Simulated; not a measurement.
# From HSE06 to G0W0: HfSiO4 (Hafnon), part 2 of 2

Aim: the quasiparticle gap of HfSiO4 (Hafnon), starting from HSE06.

HSE06, then G0W0 on it, plane waves, PAW. Known limits of the many-body steps: finite bands, screening cutoff and k mesh; no spin-orbit coupling in G0W0.

So far. Step 2 (HSE06 levels on the mesh and at listed points): Over mesh and listed points the gap is 7.273 eV, from k = (0.046, 0.046, -0.046) to k = (0.200, 0.300, 0.200). The least direct gap found is 7.673 eV, at k = (0.167, 0.167, 0.167). On the 4×4×4 mesh alone the same run gives 7.285 eV, so that mesh misses an edge of HSE06: 7.285 − 7.273 = +0.012 eV.

In doubt: masses and optical values from hybrid runs of this build are listed as unsure (step 3), which bears on the screening that GW takes from such a start.

### Step 3. The quasiparticle correction

G0W0 replaces the xc potential by a self-energy built once from the orbitals of the start. Levels are corrected in the window of bands that the input names, at points of the mesh.

This step: G0W0 on HSE06, plane waves, PAW; PAW set soft_1.

Contents of input.yaml:

```yaml
crystal:
  lattice:
    - [-3.28625, 3.28625, 2.9816]
    - [3.28625, -3.28625, 2.9816]
    - [3.28625, 3.28625, -2.9816]
  atoms:
    - { symbol: Hf, position: [0.75, 0.25, 0.5] }
    - { symbol: Hf, position: [0.0, 0.0, 0.0] }
    - { symbol: Si, position: [0.25, 0.75, 0.5] }
    - { symbol: Si, position: [0.5, 0.5, 0.0] }
    - { symbol: O, position: [0.1353, 0.3198, 0.8155] }
    - { symbol: O, position: [0.0698, 0.7543, 0.6845] }
    - { symbol: O, position: [0.5043, 0.3198, 0.1845] }
    - { symbol: O, position: [0.0698, 0.3853, 0.3155] }
    - { symbol: O, position: [0.6147, 0.9302, 0.6845] }
    - { symbol: O, position: [0.6802, 0.8647, 0.1845] }
    - { symbol: O, position: [0.2457, 0.9302, 0.3155] }
    - { symbol: O, position: [0.6802, 0.4957, 0.8155] }
kpoints:
  mp_grid: { grid: [4, 4, 4] }
hamiltonian:
  xc: hse06
  pseudopotentials: { kind: paw, paw: { folder: soft_1 } }
scf:
  occupations: { method: fixed }
gw:
  n_empty_bands: 328
  ecut_chi: 108
  qp_bands: [v4, c4]
  qp_kpoints: band_edges
  screening: { model: contour_deformation }
```

Run with:

```
> dft run input.yaml --threads 4 --pin off --max-ram 138240MiB --backend cuda --events-out ev --progress --plain --runs-dir out --devices 1 --max-vram 26GiB
```

Numbers of over 12 decimals in the logs are rounded to 6 here.

Output:

```text
GPUs: using 1 of 1 available (devices: 1).
[...]
GPU FFT provider: cuFFT
GPU libraries: cuBLAS 13.8.2, cuFFT 12.4.0, cuSOLVER 12.3.4
Crystal: 12 atoms, lattice volume = 128.798 Å³
Basis set: ecut = 420 eV, 2513 PW (Γ)
Bands: 66, of which v1, the nominal top of the filled ones, is band 54 counted from 1 (53 counted from 0)
Symmetry: 16 space group operations
[...]
k-points: 13 of 64
[...]
GPU buffer pool allocated for 64000 grid points (all kernels)
[...]
SCF iter   1: F=—  HF=-37280.844891 eV  |F-HF|=—  |Δ(HF+E_count)|=         —  Δρ=1.11e-1  dr2=2.35e1  ethr=1.00e-1  ⟨swp⟩=4.5  Hψ=2767  notcnv=0
[...]
SCF iter   6: F=-37273.382338 eV  HF=-37273.382400 eV  |F-HF|=6.15e-5  |Δ(HF+E_count)|=   1.55e-3  Δρ=6.24e-4  dr2=3.72e-4  ethr=7.85e-6  ⟨swp⟩=3.0  Hψ=2219  notcnv=0
SCF 1 stopped early in 6 iterations: F = -37273.382338 eV  dr2 = 3.72e-4
[...]
GPU FFT provider: cuFFT
GPU libraries: cuBLAS 13.8.2, cuFFT 12.4.0, cuSOLVER 12.3.4
[...]
GPU buffer pool allocated for 64000 grid points (all kernels)
[...]
Frozen-core exchange: fock
SCF iter   1: F=—  HF=-37274.585413 eV  |F-HF|=—  |Δ(HF+E_count)|=         —  Δρ=1.00e-2  dr2=1.37e-1  ethr=3.44e-6  ⟨swp⟩=6.9  Hψ=4327  notcnv=0
[...]
SCF iter   6: F=-37274.497878 eV  HF=-37274.497881 eV  |F-HF|=2.90e-6  |Δ(HF+E_count)|=   3.82e-4  Δρ=1.22e-4  dr2=1.13e-5  ethr=3.32e-8  ⟨swp⟩=4.4  Hψ=2864  notcnv=0
SCF 2 stopped early in 6 iterations: F = -37274.497878 eV  dr2 = 1.13e-5
[...]
hybrid outer 1: dexx = +4.723e-2 eV, tail = 2.10e-3 eV
GPU FFT provider: cuFFT
GPU libraries: cuBLAS 13.8.2, cuFFT 12.4.0, cuSOLVER 12.3.4
GPU buffer pool allocated for 64000 grid points (all kernels)
[...]
Frozen-core exchange: fock
SCF iter   1: F=—  HF=-37274.496642 eV  |F-HF|=—  |Δ(HF+E_count)|=         —  Δρ=7.68e-5  dr2=8.95e-6  ethr=9.70e-6  ⟨swp⟩=2.0  Hψ=1898  notcnv=0
[...]
SCF iter   4: F=-37274.496652 eV  HF=-37274.496652 eV  |F-HF|=1.31e-8  |Δ(HF+E_count)|=   5.81e-8  Δρ=4.00e-6  dr2=2.26e-8  ethr=1.81e-10  ⟨swp⟩=3.0  Hψ=2040  notcnv=0
SCF 3 converged in 4 iterations: F = -37274.496652 eV  dr2 = 2.26e-8
[...]
NSCF: frozen V_eff on 13 k-points
Exchange-term sweep: 0 of 13 (spin, k) points
Exchange-term sweep: 1 of 13 (spin, k) points
Exchange-term sweep: 2 of 13 (spin, k) points
Exchange-term sweep: 3 of 13 (spin, k) points
Exchange-term sweep: 4 of 13 (spin, k) points
Exchange-term sweep: 5 of 13 (spin, k) points
Exchange-term sweep: 6 of 13 (spin, k) points
Exchange-term sweep: 7 of 13 (spin, k) points
Exchange-term sweep: 8 of 13 (spin, k) points
Exchange-term sweep: 9 of 13 (spin, k) points
Exchange-term sweep: 10 of 13 (spin, k) points
Exchange-term sweep: 11 of 13 (spin, k) points
Exchange-term sweep: 12 of 13 (spin, k) points
Exchange-term sweep: 13 of 13 (spin, k) points
G₀W₀ screening: q 1/13
[... further progress lines ...]
[...]
Free energy (F): -37274.496651 eV
Frozen-core exchange: fock
[...]
Internal energy: -37274.496651 eV  (E = F + TS)
E sigma→0 (E₀):  -37274.496651 eV
Fermi energy:    8.208209 eV
[...]
--- Band table (eV; the first three rows and the last of 13) ---
  k-point 0: bands = [... 50 lower, 7.6152, 7.6602, 7.6602, 8.2082, 15.9425, 16.1918, 16.2893, 16.3582, ... 2 higher]
  k-point 1: bands = [... 50 lower, 7.3643, 7.5207, 7.6171, 7.9496, 15.7210, 15.7444, 16.2610, 16.3377, ... 2 higher]
  k-point 2: bands = [... 50 lower, 7.2618, 7.2618, 7.5902, 7.5902, 15.4998, 15.4998, 16.6453, 16.6453, ... 2 higher]
  k-point 12: bands = [... 50 lower, 7.0732, 7.0732, 7.3373, 7.3373, 16.3923, 16.3923, 16.7654, 16.7654, ... 2 higher]
  guard bands above this table: 6 of the run's 66 bands. The solve was not asked for them (output.publish_guard_bands: true or output.eigenvalues: true publishes all)
--- G₀W₀: contour deformation, 5 samples at zero and on the imaginary axis and 0 off it, 64 q-points, 328 empty bands' worth ---
  eigenvalues of the whole cell's RPA ε∞ on this k-mesh (on a slab, of 1 + 4πα/V) = 3.0926, 3.0926, 3.2575; static W/v taken at q = 0 is 0.317738
  bands read: the sum over 382 bands ends inside a degenerate multiplet in 2 slots, whose members it reads at an even weight; the widest, k=0: bands 382 to 383 (counted from 1) at 1/2 each
  gw.qp_kpoints: band_edges: 13 of 13 stored k-points solved, in 1 pass; an edge of the gap read off the rows below is read off those points alone
    ik  band        ε_KS         Σx   Σc(E_QP)       V_xc       Z   E_QP_lin       E_QP  E_QP is
     0    51      7.6152   -26.3474     4.3587   -21.7954  0.8087     7.4217     7.4220  root
     0    52      7.6602   -26.9964     4.1399   -22.7268  0.8162     7.5305     7.5306  root
     0    53      7.6602   -26.9964     4.1399   -22.7268  0.8162     7.5305     7.5306  root
     0    54      8.2082   -26.6320     4.3025   -22.2000  0.8108     8.0786     8.0787  root
     0    55     15.9425   -11.4842    -4.6713   -17.0545  0.8428    16.8471    16.8415  root
     0    56     16.1918   -11.7061    -4.4016   -17.0467  0.8418    17.1366    17.1307  root
     0    57     16.2893    -8.7422    -3.8964   -13.3039  0.8640    16.9566    16.9545  root
     0    58     16.3582   -12.2029    -4.4720   -17.6379  0.8475    17.3270    17.3213  root
     1    51      7.3643   -26.0483     4.1522   -21.6980  0.8120     7.1660     7.1663  root
     1    52      7.5207   -26.6866     4.1032   -22.4334  0.8154     7.3706     7.3708  root
     1    53      7.6171   -26.4455     4.2716   -21.9904  0.8109     7.4334     7.4337  root
     1    54      7.9496   -26.3903     4.3001   -21.9254  0.8104     7.7847     7.7849  root
     1    55     15.7210   -11.0783    -4.5479   -16.4952  0.8469    16.5950    16.5901  root
     1    56     15.7444   -10.6841    -4.3217   -15.8607  0.8492    16.6037    16.5993  root
     1    57     16.2610   -11.6956    -4.3527   -16.9793  0.8507    17.1971    17.1919  root
     1    58     16.3377   -11.6899    -4.4496   -17.0689  0.8499    17.2724    17.2671  root
     2    51      7.2618   -26.0379     4.2374   -21.5808  0.8106     7.0417     7.0421  root
     2    52      7.2618   -26.0379     4.2374   -21.5808  0.8106     7.0417     7.0421  root
     2    53      7.5902   -26.2429     4.2732   -21.7688  0.8105     7.3890     7.3893  root
     2    54      7.5902   -26.2429     4.2732   -21.7688  0.8105     7.3890     7.3893  root
     2    55     15.4998   -10.4957    -4.3611   -15.6858  0.8511    16.3330    16.3289  root
     2    56     15.4998   -10.4957    -4.3611   -15.6858  0.8511    16.3330    16.3289  root
     2    57     16.6453   -11.2845    -4.4275   -16.6250  0.8502    17.5634    17.5583  root
     2    58     16.6453   -11.2845    -4.4275   -16.6250  0.8502    17.5634    17.5583  root
     3    51      7.4787   -26.1794     4.2986   -21.6761  0.8095     7.2737     7.2741  root
     3    52      7.6393   -26.5411     4.1113   -22.2773  0.8144     7.4866     7.4867  root
     3    53      7.8776   -26.7210     4.1535   -22.4303  0.8144     7.7402     7.7404  root
     3    54      8.0954   -26.5559     4.2800   -22.1339  0.8111     7.9532     7.9534  root
     3    55     15.8151   -11.3021    -4.5496   -16.7402  0.8457    16.7088    16.7036  root
     3    56     16.0426   -11.5558    -4.3597   -16.8375  0.8443    16.9700    16.9646  root
     3    57     16.3285   -12.0645    -4.3330   -17.3629  0.8491    17.2995    17.2939  root
     3    58     16.6401   -12.5840    -4.4834   -18.0725  0.8430    17.6518    17.6452  root
     4    51      7.2803   -26.3142     4.1406   -21.9854  0.8133     7.0918     7.0921  root
     4    52      7.4658   -26.1004     4.2855   -21.6046  0.8097     7.2552     7.2556  root
     4    53      7.6256   -26.3472     4.1939   -21.9766  0.8124     7.4487     7.4490  root
     4    54      7.7841   -26.3560     4.2717   -21.9068  0.8108     7.6064     7.6066  root
     4    55     15.6251   -10.9086    -4.4330   -16.2019  0.8487    16.4900    16.4854  root
     4    56     15.6851   -11.0832    -4.3056   -16.2672  0.8487    16.5681    16.5634  root
     4    57     16.5666   -12.2182    -4.3314   -17.5360  0.8477    17.5589    17.5530  root
     4    58     16.7740   -12.2773    -4.4650   -17.7306  0.8446    17.7687    17.7624  root
[...]
11    55     15.9221   -11.4136    -4.3568   -16.6764  0.8452    16.8334    16.8282  root
    11    56     15.9221   -11.4136    -4.3568   -16.6764  0.8452    16.8334    16.8282  root
    11    57     16.7744   -11.7456    -4.4985   -17.1940  0.8474    17.7300    17.7243  root
    11    58     16.7744   -11.7456    -4.4985   -17.1940  0.8474    17.7300    17.7243  root
    12    51      7.0732   -26.2652     4.2968   -21.7455  0.8105     6.8500     6.8503  root
    12    52      7.0732   -26.2652     4.2968   -21.7455  0.8105     6.8500     6.8503  root
    12    53      7.3373   -26.8435     4.1375   -22.5382  0.8165     7.1693     7.1695  root
    12    54      7.3373   -26.8435     4.1375   -22.5382  0.8165     7.1693     7.1695  root
    12    55     16.3923   -12.5539    -4.4105   -17.9599  0.8373    17.3947    17.3878  root
    12    56     16.3923   -12.5539    -4.4105   -17.9599  0.8373    17.3947    17.3878  root
    12    57     16.7654   -11.9948    -4.2955   -17.2866  0.8522    17.7673    17.7616  root
    12    58     16.7654   -11.9948    -4.2955   -17.2866  0.8522    17.7673    17.7616  root
```

Run time: 55 s. Hardware: 1 × NVIDIA H100 80GB HBM3 (shared by 3 runs) with 4 threads of AMD EPYC 7R13 (Zen 3), shared host; peak memory 2.2 GiB.

Numbers from this step:

```
bands summed                                    : 382
RPA ε∞ on this mesh (eigenvalues)               : 3.093, 3.093, 3.257
plane waves in the screening matrix             : 345
q-points in the mesh                            : 64
G0W0 gap over the corrected points              : 8.250 eV
k of the valence top                            : 0, 0, 0
k of the conduction bottom                      : 0, 0, -0.5
starting gap on the mesh                        : 7.285 eV
Z at the valence top                            : 0.8108
Z at the conduction bottom                      : 0.8511
least direct G0W0 gap over the corrected points : 8.741 eV
```

Over all 13 irreducible mesh points the G0W0 gap is 8.250 eV, from k = Γ to k = (0.000, 0.000, -0.500). The HSE06 gap of this run on the mesh is 7.285 eV. Other states bound it: the two that bound the G0W0 gap lie 7.292 eV apart in HSE06, so state for state the correction is 8.250 − 7.292 = +0.958 eV, while gap against gap it is 8.250 − 7.285 = +0.965 eV.

Labels follow the order of the start: v1 is the top filled band, c1 the lowest empty one; levels that stay degenerate share a row, the window can cut a multiplet, doubted levels are not marked in this list, bands outside the window were not corrected, and the list may be a part of the corrected levels. Levels before and after the correction, in eV, zero at the valence-band top of each column:

|  | conduction bottom | valence top |
| --- | --- | --- |
| HSE06 | 7.29 | 0.00 |
| G0W0 | 8.25 | 0.00 |

|  | level | occupation | energy (eV) |
| --- | --- | --- | --- |
| HSE06 | Γ v3-v2 | 2 | -0.548 |
| HSE06 | Γ v1 | 2 | 0.000 |
| HSE06 | Γ c1 | 0 | 7.734 |
| HSE06 | Γ c2 | 0 | 7.984 |
| HSE06 | Γ c3 | 0 | 8.081 |
| HSE06 | (0 0 -0.5) v3 | 2 | -0.946 |
| HSE06 | (0 0 -0.5) v2-v1 | 2 | -0.618 |
| HSE06 | (0 0 -0.5) c1-c2 | 0 | 7.292 |
| HSE06 | (0 0 -0.5) c3 | 0 | 8.437 |
| G0W0 | Γ v3-v2 | 2 | -0.548 |
| G0W0 | Γ v1 | 2 | 0.000 |
| G0W0 | Γ c1 | 0 | 8.763 |
| G0W0 | Γ c2 | 0 | 9.052 |
| G0W0 | Γ c3 | 0 | 8.876 |
| G0W0 | (0 0 -0.5) v3 | 2 | -1.037 |
| G0W0 | (0 0 -0.5) v2-v1 | 2 | -0.689 |
| G0W0 | (0 0 -0.5) c1-c2 | 0 | 8.250 |
| G0W0 | (0 0 -0.5) c3 | 0 | 9.480 |

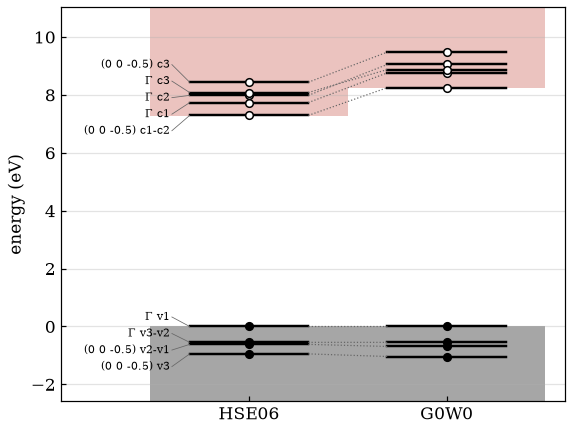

Levels before and after the correction. Shaded: valence and conduction bands. Filled marks are occupied levels, open marks empty ones.

The parts of the quasiparticle energy for the two states that bound the G0W0 gap, in eV on the run's own scale (QP = start + Σx + Σc − Vxc, with Σc at the quasiparticle energy):

| edge | k | band | start | Σx | Σc | Vxc | Z | QP |
| --- | --- | --- | --- | --- | --- | --- | --- | --- |
| valence top | Γ | 54 | 8.208 | −26.632 | 4.303 | −22.200 | 0.811 | 8.079 |
| conduction bottom | (0.000, 0.000, -0.500) | 55 | 15.500 | −10.496 | −4.361 | −15.686 | 0.851 | 16.329 |

For a hybrid start, Vxc holds its share of exact exchange.

### Step 4. Side by side

Each gap is the least one over the points named; times are wall times on shared hosts, not benchmarks. A G0W0 time includes the run's own self-consistent start. Runs with listed points see these and the mesh alone, so an edge that moves elsewhere is missed.

| level | mesh | files, cutoff | bands summed, screening | points | gap (eV) | valence top | conduction bottom | least direct gap (eV) | time |
| --- | --- | --- | --- | --- | --- | --- | --- | --- | --- |
| HSE06 | 4×4×4 | soft_1 PAW, 420 eV | - | mesh and listed points | 7.273 | (0.046, 0.046, -0.046) | (0.200, 0.300, 0.200) | 7.673 | 31 s |
| G0W0@HSE06 | 4×4×4 | soft_1 PAW, 420 eV | 382, 108 eV | all 13 irreducible mesh points | 8.250 | Γ | (0.000, 0.000, -0.500) | 8.741 | 55 s |

### Step 5. Results

```json
{"HSE06 gap over mesh and listed points": "7.273 eV, from k = (0.046, 0.046, -0.046) to k = (0.200, 0.300, 0.200)", "G0W0@HSE06 gap over all 13 irreducible mesh points": "8.250 eV, from k = Γ to k = (0.000, 0.000, -0.500)", "GW settings": "4×4×4 mesh, 328 empty bands, screening to 108 eV, PAW set soft_1 files", "known limits": "finite bands, screening cutoff and k mesh; no spin-orbit coupling in G0W0"}
```

Over all 13 irreducible mesh points the G0W0 gap is 8.250 eV, from k = Γ to k = (0.000, 0.000, -0.500). The HSE06 gap of this run on the mesh is 7.285 eV. Other states bound it: the two that bound the G0W0 gap lie 7.292 eV apart in HSE06, so state for state the correction is 8.250 − 7.292 = +0.958 eV, while gap against gap it is 8.250 − 7.285 = +0.965 eV. The valence state moves by 8.079 − 8.208 = −0.129 eV and the conduction state by 16.329 − 15.500 = +0.829 eV, on the run's own scale; how far single levels stand from their limit in bands is not shown. Over mesh and listed points, HSE06 puts the valence top at k = (0.046, 0.046, -0.046) and conduction bottom at k = (0.200, 0.300, 0.200), where no G0W0 correction was computed. The G0W0 gap over the whole zone is therefore not known from this run; at its settings it can only be equal to or under the 8.250 eV found, and no correction is carried over from another point. For the start itself the gap is 7.273 eV over mesh and listed points and 7.285 eV on the mesh of the G0W0 run. No second run with other bands and screening cutoff is shown, so the distance to the basis limit is not known. On another start, G0W0@PBE runs of this series (4×4×4 mesh, soft_1 PAW; not shown as steps) give 7.614 eV with 170 bands and 54 eV, 7.472 eV with 382 bands and 108 eV and 7.555 eV with 760 bands and 180 eV. G0W0 on other starts in this series, not shown as steps and not all at these settings: 7.472 eV on PBE (4×4×4, soft_1 PAW, 382 bands, 108 eV) and 8.472 eV on PBE0 (4×4×4, soft_1 PAW, 382 bands, 108 eV). Two runs of this series at another level, not shown as steps, test spin-orbit coupling. PBE+SOC against PBE: 5.447 − 5.453 = −0.006 eV, with the same mesh, set of files (read in its fully relativistic form for the spin-orbit run) and cutoff, and both edges at the same k points. The spin-orbit run sees mesh and listed points alone, so its gap is an upper bound: the coupling can move an edge off these points, and the change over the zone, its sign included where it is small, is not known. What spin-orbit coupling does to the G0W0 levels was not computed, so no sum with the G0W0 gap is formed. The G0W0 runs are scalar-relativistic. No pair of G0W0 runs that differ in the mesh alone is shown (4×4×4 is a supercell whose nearest images lie 22 Å apart), so the error from the mesh is not known here. G0W0 is shown with one set of atomic data (soft_1 PAW), so the error from the files is not known here.

[Paths, hosts, dates, memory and timing lines, banners, echoed tables and standing remarks are left out of the program output.]

[Logs are printed without paths, hosts, clocks, repeated set-up lines and the standing remarks that a program may print on its own settings, such as how far it seeks lower states.]

[Runs of the session that timed out or met a known fault of the program may be left out.]

[Cells called generated may have been cut or substituted from an entry of the Crystallography Open Database or the Materials Project.]

[Hosts, paths, dates, database ids (printed as entryN), source tags and the programs' standing remarks are cut or masked in the printed files.]

[Where an RPA ε∞ is given, it is that of the G0W0 mesh and is not shown converged in it. Names of k-points follow the symmetry that the program found, which can be lower than the space group named. Band edges on a path are those of the sampled points; other points can move an edge, and change direct to indirect where valleys lie close.]

[Hybrid gaps are those of their k-mesh and are not shown converged in it.]
